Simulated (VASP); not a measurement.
# P: zone-centre modes as displacements

P, orthorhombic, space group Cmce (No. 64). The arrows show how the atoms move in three of the vibrations at the zone centre; half a period later all arrows turn round. Modes computed with PBE in VASP, at the computed lattice constants.

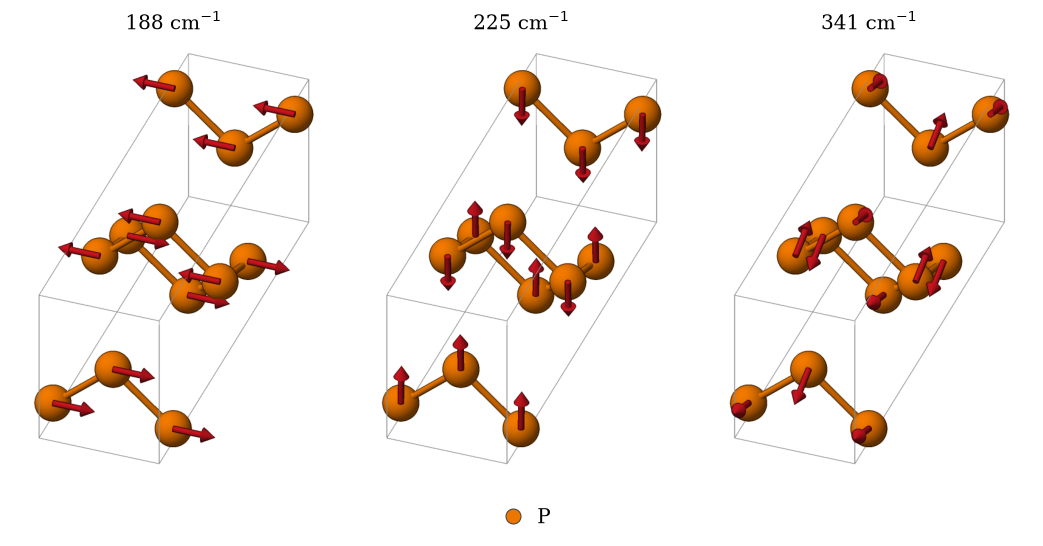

- The mode at 188 cm⁻¹.
- The mode at 225 cm⁻¹.
- The mode at 341 cm⁻¹.

Measured cost: 4.2 min on 8 MPI ranks of Intel Xeon Platinum 8259CL at 2.50GHz (Skylake/Cascade Lake), shared host (VASP, DFPT phonons, PBE, P, 4 atoms, k-mesh 10×10×8, cutoff 450 eV).
